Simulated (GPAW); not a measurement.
# Bands by layer and vacuum level of the (111) face of bcc Li (18-atom slab), part 2 of 4

Wanted: the bands by layer, the work function or ionisation potential, and valence spectra of the (111) face of bcc Li (18-atom slab).

GPAW 26.7.0; DFT, PBEsol, PAW datasets of GPAW, plane waves, scalar-relativistic.

So far: Starting point; The crystal that the slab is cut from.

**3. Relaxation**

System of this step: Li. The cell holds 18 atoms: 18 Li. Its edges and angles: a = 4.963 Å, b = 4.963 Å, c = 30.222 Å, α = 90.0°, β = 90.0°, γ = 60.0°. It derives from Li. How the cell was made: stoichiometric; both faces alike. Regions: L1, 1 atom (1 Li); L2, 1 atom (1 Li); L3, 1 atom (1 Li); mid, 4 atoms (4 Li); rest, 11 atoms (11 Li). Vacuum lies along c.

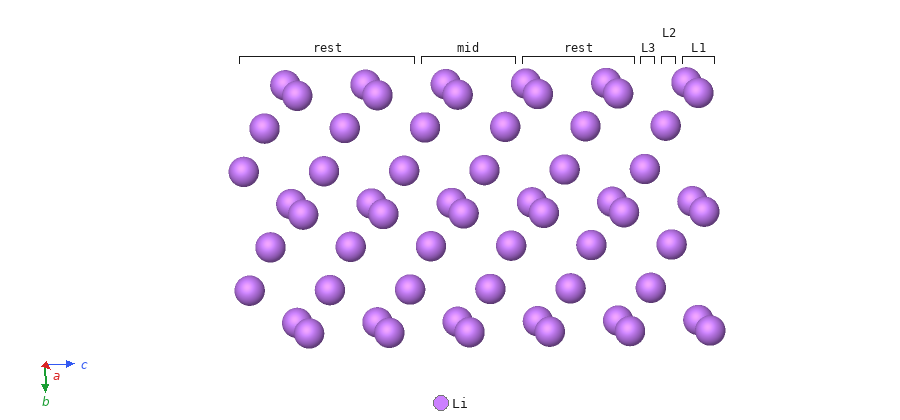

The cell of this step (lithium purple). 1×2×1 cells are drawn. Some periodic images of atoms are drawn too.

The cut or typed positions aren't at rest, and spectra shift with geometry, so the relaxation comes first. 6 atoms are held to stand for the bulk.

The input, run.py:

```python
import json
import numpy as np
from ase import Atoms
from ase.parallel import paropen
from gpaw import GPAW, PW, FermiDirac, Mixer, MixerDif, setup_paths
from ase.constraints import FixAtoms
from ase.optimize import BFGS

setup_paths.insert(0, '.')
atoms = Atoms(['Li', 'Li', 'Li', 'Li', 'Li', 'Li', 'Li', 'Li', 'Li', 'Li', 'Li', 'Li', 'Li', 'Li', 'Li', 'Li', 'Li', 'Li'],
              cell=[[4.9629, 0.0, 0.0], [2.48145, 4.297997, 0.0], [0.0, 0.0, 30.22181]],
              scaled_positions=[[0.0, 0.0, 0.784924], [0.333333, 0.333333, 0.751403], [0.666667, 0.666667, 0.717883], [0.0, 0.0, 0.684362], [0.333333, 0.333333, 0.650842], [0.666667, 0.666667, 0.617321], [0.0, 0.0, 0.583801], [0.333333, 0.333333, 0.550281], [0.666667, 0.666667, 0.51676], [0.0, 0.0, 0.48324], [0.333333, 0.333333, 0.449719], [0.666667, 0.666667, 0.416199], [0.0, 0.0, 0.382679], [0.333333, 0.333333, 0.349158], [0.666667, 0.666667, 0.315638], [0.0, 0.0, 0.282117], [0.333333, 0.333333, 0.248597], [0.666667, 0.666667, 0.215076]],
              pbc=(True, True, True))
params = dict(mode=PW(500),
              xc='PBEsol',
              kpts={'size': (6, 6, 1), 'gamma': True},
              occupations=FermiDirac(0.05),
              nbands=-14,
              maxiter=200,
              txt='gs.txt',
              mixer=Mixer(0.05, 8, 80))
atoms.set_constraint(FixAtoms([6, 7, 8, 9, 10, 11]))
atoms.calc = calc = GPAW(**params)
opt = BFGS(atoms, trajectory='relax.traj', logfile='relax.log')
done = opt.run(fmax=0.03, steps=45)
atoms.get_potential_energy()
ef = calc.get_fermi_level()
nk, ns = len(calc.get_ibz_k_points()), calc.get_number_of_spins()
out = dict(free=atoms.get_potential_energy(force_consistent=True), ef=ef, nel=calc.get_number_of_electrons(), cell=atoms.cell[:], frac=atoms.get_scaled_positions(wrap=False),
           eig=[[calc.get_eigenvalues(k, s) for k in range(nk)] for s in range(ns)], forces=atoms.get_forces(apply_constraint=False), done=bool(done))
out['v'] = calc.get_electrostatic_potential().mean(axis=(0, 1))
with paropen('out.json', 'w') as f:
    json.dump(out, f, default=lambda a: a.tolist())
```

On the command line:

```sh
> gpaw-setup -f PBEsol Li > setup.log
> OMP_NUM_THREADS=1 mpirun -n 4 gpaw python run.py > run.log
```

Numbers of over 12 decimals in the logs are rounded to 6 here.

What it wrote:

```text
__  _  _
 | _ |_)|_||  |
 |__||  | ||/\| - 26.7.0

units:  Angstrom and eV
cores:  4
OpenMP: True

Versions:

Paths:

Git-hashes:

OMP_NUM_THREADS: 1

Environment variables:
  GPAW_CPUPY:          False
  GPAW_DEBUG:          False
  GPAW_MPI_BACKEND:    cgpaw
  GPAW_MPI_OPTIONS:    None
  GPAW_NO_C_EXTENSION: False
  GPAW_NO_GPU_MPI:     False
  GPAW_TRACE:          False
  GPAW_USE_GPUS:       False

Input parameters:
  mode=PW(ecut=500.0),
  kpts=MonkhorstPack(size=(6, 6, 1), gamma=True),
  maxiter=200,
  mixer=Pulay(name='pulay', nmaxold=8, beta=0.05, weight=80, sigma=0.015, g_ss=None),
  nbands=-14,
  occupations=Occupations(name='fermi-dirac', width=0.05, fixmagmom=False),
  xc=XC(name='PBEsol')

Diagonalizing LCAO Hamiltonian
Converting LCAO to pw mode

       Li
              Li     Li

       Li     Li
                     Li

       Li     Li
                     Li

       Li
              Li     Li

       Li
              Li     Li

       Li     Li
                     Li

Atoms  # Å, Bohr magnetons
|    | symbol |        x |        y |         z |    initial magnetic moments |
|----|--------|----------|----------|-----------|-----------------------------|
|  0 |     Li | 0.000000 | 0.000000 | 23.721824 | ( 0.0000,  0.0000,  0.0000) |
|  1 |     Li | 2.481448 | 1.432664 | 22.708759 | ( 0.0000,  0.0000,  0.0000) |
|  2 |     Li | 4.962902 | 2.865333 | 21.695724 | ( 0.0000,  0.0000,  0.0000) |
|  3 |     Li | 0.000000 | 0.000000 | 20.682658 | ( 0.0000,  0.0000,  0.0000) |
|  4 |     Li | 2.481448 | 1.432664 | 19.669623 | ( 0.0000,  0.0000,  0.0000) |
|  5 |     Li | 4.962902 | 2.865333 | 18.656558 | ( 0.0000,  0.0000,  0.0000) |
|  6 |     Li | 0.000000 | 0.000000 | 17.643523 | ( 0.0000,  0.0000,  0.0000) |
|  7 |     Li | 2.481448 | 1.432664 | 16.630488 | ( 0.0000,  0.0000,  0.0000) |
|  8 |     Li | 4.962902 | 2.865333 | 15.617423 | ( 0.0000,  0.0000,  0.0000) |
|  9 |     Li | 0.000000 | 0.000000 | 14.604387 | ( 0.0000,  0.0000,  0.0000) |
| 10 |     Li | 2.481448 | 1.432664 | 13.591322 | ( 0.0000,  0.0000,  0.0000) |
| 11 |     Li | 4.962902 | 2.865333 | 12.578287 | ( 0.0000,  0.0000,  0.0000) |
| 12 |     Li | 0.000000 | 0.000000 | 11.565252 | ( 0.0000,  0.0000,  0.0000) |
| 13 |     Li | 2.481448 | 1.432664 | 10.552187 | ( 0.0000,  0.0000,  0.0000) |
| 14 |     Li | 4.962902 | 2.865333 |  9.539152 | ( 0.0000,  0.0000,  0.0000) |
| 15 |     Li | 0.000000 | 0.000000 |  8.526086 | ( 0.0000,  0.0000,  0.0000) |
[...]
Unit cell  # Å
| periodic |        x |        y |         z |   lengths |    angles |
|----------|----------|----------|-----------|-----------|-----------|
|      yes | 4.962900 | 0.000000 |  0.000000 |  4.962900 | 90.000000 |
|      yes | 2.481450 | 4.297997 |  0.000000 |  4.962900 | 90.000000 |
|      yes | 0.000000 | 0.000000 | 30.221810 | 30.221810 | 59.999997 |

Number of symmetries: 1
Symmetry operations  # r_c * U_cc + t_c -> r_c
|   | kind |            matrix            |
|---|------|------------------------------|
| 0 |  E   |  1, 0, 0,  0, 1, 0,  0, 0, 1 |

BZ-sampling:
  Number of BZ points: 36
  Number of IBZ points: 20

  Monkhorst-Pack size: [6, 6, 1]
  Monkhorst-Pack shift: [0.083333, 0.083333, 0.0]

K-points  # in reciprocal-cell coordinates
|     |                                coordinates |     weight |
|-----|--------------------------------------------|------------|
|   0 | (  0.00000000,   0.00000000,   0.00000000) | 0.02777778 |
|   1 | (  0.00000000,   0.16666667,   0.00000000) | 0.05555556 |
|   2 | (  0.00000000,   0.33333333,   0.00000000) | 0.05555556 |
|   3 | (  0.00000000,   0.50000000,   0.00000000) | 0.02777778 |
|   4 | (  0.16666667,  -0.33333333,   0.00000000) | 0.05555556 |
|   5 | (  0.16666667,  -0.16666667,   0.00000000) | 0.05555556 |
|   6 | (  0.16666667,   0.00000000,   0.00000000) | 0.05555556 |
|   7 | (  0.16666667,   0.16666667,   0.00000000) | 0.05555556 |
|   8 | (  0.16666667,   0.33333333,   0.00000000) | 0.05555556 |
|   9 | (  0.16666667,   0.50000000,   0.00000000) | 0.05555556 |
| ... |                                            |            |
|  19 | (  0.50000000,   0.50000000,   0.00000000) | 0.02777778 |

Plane wave coefficients: 16485
Cutoff: 500.0 eV

Spin-components: 1 (collinear spins)
Bands:           23
Projectors:      90
Spin-degeneracy: 2
Datatype:        complex128

  Storage: CPU
  Wave functions: 119_474_880 bytes (29_868_720 per core)
  Projectors: 166_225_920 bytes (41_556_480 per core)

Parallelization:
  kpt:    4
  domain: 1
  band:   1

Density:
  Valence electrons: 18.0
  Components: 1
  Grid points: [ 27  27 160]
  Charge: 0.0  # |e|

Potential:
  Grid points: [ 27  27 160]

species:
  Li:
    name:    Lithium
    Z:       3.0
    valence: 1
    core:    2
    charge:  0.0  # [|e|]
    compensation charges:
      type: gauss
      rc: 0.33  # [Å]
      lmax: 2
    cutoffs:
      filter: 1.91  # [Å]
      core: 2.55  # [Å]
    projectors
    | kind |    occ | energy [eV] | rcut [Å] |
    |------|--------|-------------|----------|
    |   2s |  1.000 |      -2.822 |    1.058 |
    |   2p |  0.000 |      -1.056 |    1.058 |
    |    s |        |      24.389 |    1.058 |
    |    p |        |      26.155 |    1.058 |
    |    d |        |       0.000 |    1.058 |

    Using partial waves for Li as LCAO basis

Reference energy: -3618.645717  # eV

eigensolver:
  PPCG
  Converge bands: occupied
  niter=2

density mixing:
  Pulay-Mixer
  Linear mixing parameters: 0.05
  Old densities: 8
  Fourier metric: weight=80, sigma=0.015

occupation numbers:
  Fermi-Dirac:
    width: 0.0500  # eV

poisson solver:
  ecut: 4000.0  # eV

xc functional:
  name: PBEsol with 2 nearest neighbor stencil

Initialization done in: 2.931 s

convergence criteria:
- Maximum [total energy] change in last 3 cyles: 0.0005 eV / valence electron
- Maximum integral of absolute [dens]ity change: 0.0001 electrons / valence electron
- Maximum integral of absolute [eigenst]ate change: 4e-08 eV^2 / valence electron
maximum number of iterations: 200

SCF iterations
|iter     |     time |      energy | eigst |  dens |
|---------|----------|-------------|-------|-------|
|iter:   1|       0s |  -34.982260 | -0.15 |       |
|iter:   2|       5s |  -34.417093 | -1.21 | -0.72 |
|iter:   3|      10s |  -34.109787 | -2.38 | -0.76 |
|iter:   4|      15s |  -33.848620 | -2.56 | -0.95 |
|iter:   5|      20s |  -33.990258 | -2.67 | -1.10 |
|iter:   6|      25s |  -33.792462 | -2.93 | -1.00 |
|iter:   7|      30s |  -33.810506 | -2.67 | -1.29 |
[...]
Energy contributions relative to reference atoms: (reference = -3618.645717)

Energy contributions:
  Kinetic:          29.050108
  Coulomb:         -26.047929
  Zero:              0.000279
  External:          0.000000
  Xc:              -36.836095
  Entropy:          -0.062828
  Spinorbit:         0.000000
  ----------------------------
  Free energy:     -33.896465
  Extrapolated:    -33.865051

dipole moment: (-17.071659, -9.856325, -0.000968)  # |e|*Ang

Fermi level: -0.956
Eigenvalues  # (at kpt = [0.000, 0.000, 0.000])
| band index |      eig [eV] | occ [0-2] |
|------------|---------------|-----------|
[...]
|        ... |               |           |
[...]
No gap
No difference between direct/indirect transitions

Forces  # eV/Ang
|        x |        y |        z |
|----------|----------|----------|
[...]
Force computation time: 1.639  # s

[...]
Li     Li
                     Li

       Li     Li
                     Li

Atoms  # Å, Bohr magnetons
|    | symbol |         x |         y |         z |    initial magnetic moments |
|----|--------|-----------|-----------|-----------|-----------------------------|
[...]
Unit cell  # Å
| periodic |        x |        y |         z |   lengths |    angles |
|----------|----------|----------|-----------|-----------|-----------|
|      yes | 4.962900 | 0.000000 |  0.000000 |  4.962900 | 90.000000 |
|      yes | 2.481450 | 4.297997 |  0.000000 |  4.962900 | 90.000000 |
|      yes | 0.000000 | 0.000000 | 30.221810 | 30.221810 | 59.999997 |

Initialization done in: 1.581 s

convergence criteria:
- Maximum [total energy] change in last 3 cyles: 0.0005 eV / valence electron
- Maximum integral of absolute [dens]ity change: 0.0001 electrons / valence electron
- Maximum integral of absolute [eigenst]ate change: 4e-08 eV^2 / valence electron
maximum number of iterations: 200

SCF iterations
|iter     |     time |      energy | eigst |  dens |
|---------|----------|-------------|-------|-------|
|iter:   1|     525s |  -34.099209 | -2.74 |       |
|iter:   2|     531s |  -33.998643 | -2.93 | -1.01 |
|iter:   3|     536s |  -33.874258 | -3.66 | -1.07 |
|iter:   4|     541s |  -33.867698 | -4.31 | -1.73 |
[...]
|iter:  11|     579s |  -33.867409c| -6.69 | -2.90 |
|iter:  12|     584s |  -33.867376c| -7.53c| -3.52 |
|iter:  13|     587s |  -33.867377c| -8.12c| -3.82 |
|iter:  14|     589s |  -33.867376c| -8.13c| -3.93 |
|iter:  15|     592s |  -33.867378c| -8.02c| -4.03c|

Converged in 15 steps
SCF loop duration: 71.410 s (4.761 s/step)
Energy contributions relative to reference atoms: (reference = -3618.645717)

Energy contributions:
  Kinetic:          29.277931
  Coulomb:         -26.203341
  Zero:              0.000280
  External:          0.000000
  Xc:              -36.911289
  Entropy:          -0.061916
  Spinorbit:         0.000000
  ----------------------------
  Free energy:     -33.898336
  Extrapolated:    -33.867378

dipole moment: (-17.063731, -9.851749, -0.000492)  # |e|*Ang

Fermi level: -0.957
Eigenvalues  # (at kpt = [0.000, 0.000, 0.000])
| band index |      eig [eV] | occ [0-2] |
|------------|---------------|-----------|
[...]
|        ... |               |           |
[...]
No gap
No difference between direct/indirect transitions

Forces  # eV/Ang
|        x |        y |        z |
|----------|----------|----------|
[...]
Force computation time: 1.596  # s

       Li
              Li     Li

       Li
              Li     Li

       Li     Li
                     Li

       Li
              Li     Li

       Li     Li
                     Li

       Li     Li
                     Li

Atoms  # Å, Bohr magnetons
|    | symbol |         x |         y |         z |    initial magnetic moments |
|----|--------|-----------|-----------|-----------|-----------------------------|
[...]
| 10 |     Li |  2.481448 |  1.432664 | 13.591322 | ( 0.0000,  0.0000,  0.0000) |
| 11 |     Li |  4.962902 |  2.865333 | 12.578287 | ( 0.0000,  0.0000,  0.0000) |
| 12 |     Li |  0.000002 |  0.000001 | 11.514489 | ( 0.0000,  0.0000,  0.0000) |
| 13 |     Li |  2.481450 |  1.432665 | 10.674105 | ( 0.0000,  0.0000,  0.0000) |
| 14 |     Li |  4.962901 |  2.865332 |  9.522522 | ( 0.0000,  0.0000,  0.0000) |
| 15 |     Li |  0.000001 |  0.000001 |  8.422837 | ( 0.0000,  0.0000,  0.0000) |
| 16 |     Li |  2.481449 |  1.432665 |  7.789288 | ( 0.0000,  0.0000,  0.0000) |
| 17 |     Li |  4.962900 |  2.865331 |  6.595174 | ( 0.0000,  0.0000,  0.0000) |

Unit cell  # Å
| periodic |        x |        y |         z |   lengths |    angles |
|----------|----------|----------|-----------|-----------|-----------|
|      yes | 4.962900 | 0.000000 |  0.000000 |  4.962900 | 90.000000 |
|      yes | 2.481450 | 4.297997 |  0.000000 |  4.962900 | 90.000000 |
|      yes | 0.000000 | 0.000000 | 30.221810 | 30.221810 | 59.999997 |

Initialization done in: 1.498 s

convergence criteria:
- Maximum [total energy] change in last 3 cyles: 0.0005 eV / valence electron
- Maximum integral of absolute [dens]ity change: 0.0001 electrons / valence electron
- Maximum integral of absolute [eigenst]ate change: 4e-08 eV^2 / valence electron
maximum number of iterations: 200

SCF iterations
|iter     |     time |      energy | eigst |  dens |
|---------|----------|-------------|-------|-------|
|iter:   1|     599s |  -33.871319c| -3.94 |       |
|iter:   2|     604s |  -33.868441c| -5.24 | -1.99 |
|iter:   3|     609s |  -33.868316c| -5.68 | -2.06 |
|iter:   4|     614s |  -33.868275c| -5.52 | -2.31 |
|iter:   5|     620s |  -33.867931c| -6.27 | -2.38 |
|iter:   6|     625s |  -33.867918c| -5.50 | -2.63 |
|iter:   7|     630s |  -33.867924c| -7.04 | -3.19 |
|iter:   8|     636s |  -33.867956c| -6.83 | -3.35 |
|iter:   9|     640s |  -33.867950c| -7.63c| -3.48 |
|iter:  10|     646s |  -33.867936c| -7.83c| -3.62 |
|iter:  11|     650s |  -33.867934c| -8.28c| -4.11c|

Converged in 11 steps
SCF loop duration: 54.372 s (4.943 s/step)
Energy contributions relative to reference atoms: (reference = -3618.645717)

Energy contributions:
  Kinetic:          29.362927
  Coulomb:         -26.261573
  Zero:              0.000280
  External:          0.000000
  Xc:              -36.938821
  Entropy:          -0.061493
  Spinorbit:         0.000000
  ----------------------------
  Free energy:     -33.898681
  Extrapolated:    -33.867934

dipole moment: (-17.061181, -9.850276, -0.001542)  # |e|*Ang

Fermi level: -0.957
Eigenvalues  # (at kpt = [0.000, 0.000, 0.000])
| band index |      eig [eV] | occ [0-2] |
|------------|---------------|-----------|
[...]
|          8 |         0.337 |     0.000 |
|          9 |         1.137 |     0.000 |
|         10 |         1.327 |     0.000 |
|         11 |         1.327 |     0.000 |
|         12 |         1.398 |     0.000 |
|         13 |         1.398 |     0.000 |
|         14 |         1.540 |     0.000 |
|        ... |               |           |
|         22 |         2.061 |     0.000 |

No gap
No difference between direct/indirect transitions

Forces  # eV/Ang
|        x |        y |        z |
|----------|----------|----------|
[...]
|  0.00000 |  0.00000 |  0.03736 |  # Li  10
| -0.00000 | -0.00000 |  0.00205 |  # Li  11
| -0.00000 | -0.00000 |  0.02091 |  # Li  12
|  0.00000 |  0.00000 | -0.02005 |  # Li  13
| -0.00000 | -0.00000 |  0.02427 |  # Li  14
| -0.00000 | -0.00000 |  0.02774 |  # Li  15
|  0.00000 |  0.00000 |  0.01909 |  # Li  16
| -0.00000 | -0.00000 |  0.01417 |  # Li  17

Force computation time: 1.640  # s

timing:  # [seconds]
  Total:  659.393  # ━━━━━━━━━━━━━━━━━━━━━━━━━━━━━━━━━━━━━━━━━━━━━━━━━━━━━━━━
  Init:     2.497  #
  SCF:    626.168  # ━━━━━━━━━━━━━━━━━━━━━━━━━━━━━━━━━━━━━━━━━━━━━━━━━━━━━
  Forces:  15.785  # ━╸
  Move:    13.505  # ━

Max RSS: 418.211  # MiB
```

It took 11 min on 4 MPI ranks of Arm Neoverse V1, shared host.

Step by step:

| step | energy less that of the first step (eV) | largest force (eV/Å) |
| --- | --- | --- |
| 1 | 0.0000 | 0.2003 |
| 2 | -0.0018 | 0.1979 |
| 3 | -0.0625 | 0.0870 |
| 4 | -0.0631 | 0.0767 |
| 5 | -0.0635 | 0.0733 |
| 6 | -0.0673 | 0.0514 |
| 7 | -0.0718 | 0.0612 |
| 8 | -0.0767 | 0.0518 |
| 9 | -0.0790 | 0.0306 |
| 10 | -0.0796 | 0.0278 |

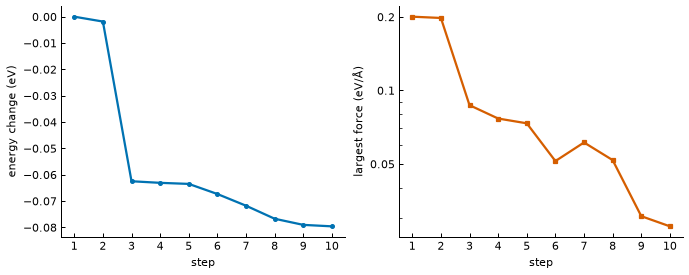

Energy and largest force along the relaxation.

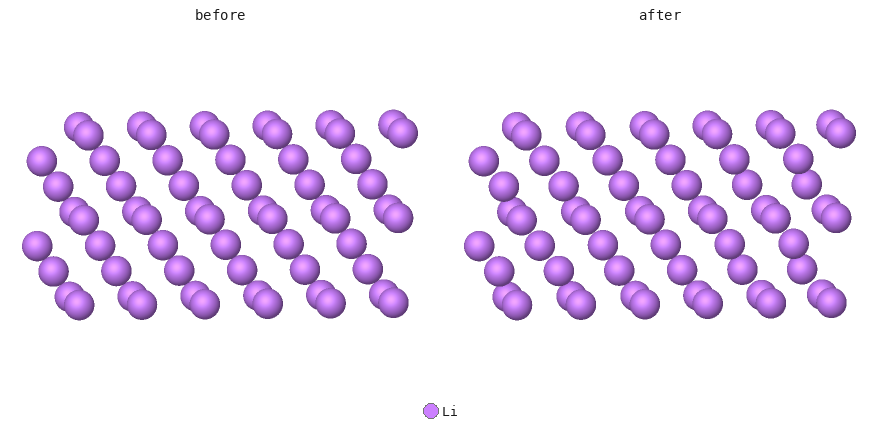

The structure before and after the relaxation, drawn at the same scale.

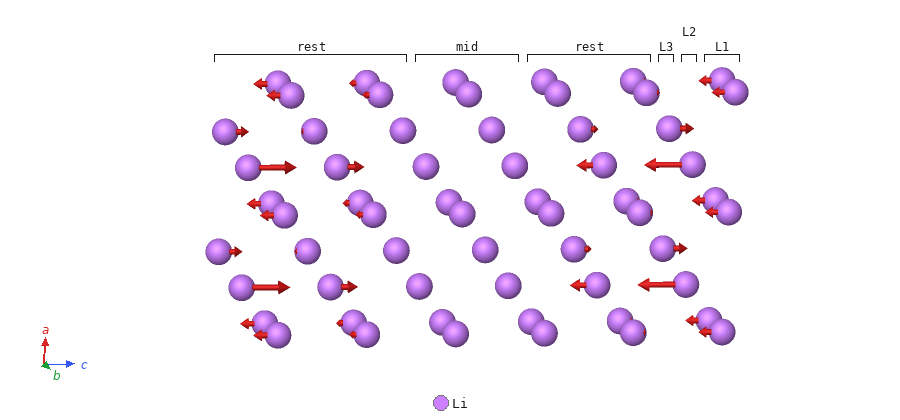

Displacements in the relaxation, exaggerated; the longest in the cell stands for 0.28 Å. 2×1×1 cells are drawn. Some periodic images of atoms are drawn too.

The atoms that moved most (Å):

| atom | dx | dy | dz | length |
| --- | --- | --- | --- | --- |
| Li2 | 0.000 | 0.000 | -0.276 | 0.276 |
| Li17 | 0.000 | 0.000 | 0.276 | 0.276 |
| Li14 | 0.000 | 0.000 | 0.122 | 0.122 |
| Li5 | 0.000 | 0.000 | -0.122 | 0.122 |
| Li16 | 0.000 | 0.000 | -0.103 | 0.103 |
| Li3 | 0.000 | 0.000 | 0.103 | 0.103 |
| Li1 | 0.000 | 0.000 | -0.095 | 0.095 |
| Li18 | 0.000 | 0.000 | 0.095 | 0.095 |

The relaxed structure:

```
Li
1.0
     4.96290    0.00000    0.00000
     2.48145    4.29800    0.00000
     0.00000    0.00000   30.22181
Li
18
Direct
  0.00000 0.00000 0.78177
  0.33333 0.33333 0.74226
  0.66667 0.66667 0.72130
  0.00000 0.00000 0.68491
  0.33333 0.33333 0.64681
  0.66667 0.66667 0.61900
  0.00000 0.00000 0.58380
  0.33333 0.33333 0.55028
  0.66667 0.66667 0.51676
  0.00000 0.00000 0.48324
  0.33333 0.33333 0.44972
  0.66667 0.66667 0.41620
  0.00000 0.00000 0.38100
  0.33333 0.33333 0.35319
  0.66667 0.66667 0.31509
  0.00000 0.00000 0.27870
  0.33333 0.33333 0.25774
  0.66667 0.66667 0.21823
```

Numbers from this step:

```
free energy               : -33.90 eV
Fermi energy              : -0.9575 eV
work function, upper face : 2.880 eV
work function, lower face : 2.880 eV
```

The relaxation ends 4.4 meV an atom lower, with a reported largest force of 0.028 eV/Å.

(Part 2 of 4 ends here.)

[Logs are printed without paths, hosts, clocks, repeated set-up lines and the standing remarks that a program may print on its own settings, such as how far it seeks lower states.]

[Hosts, paths, dates, database ids (printed as entryN), source tags and the programs' standing remarks are cut or masked in the printed files.]

[Maps of the electrostatic potential energy from the unnamed code leave out the sawtooth potential of an applied field or a dipole correction, so their vacuum need not be flat; work functions include it.]
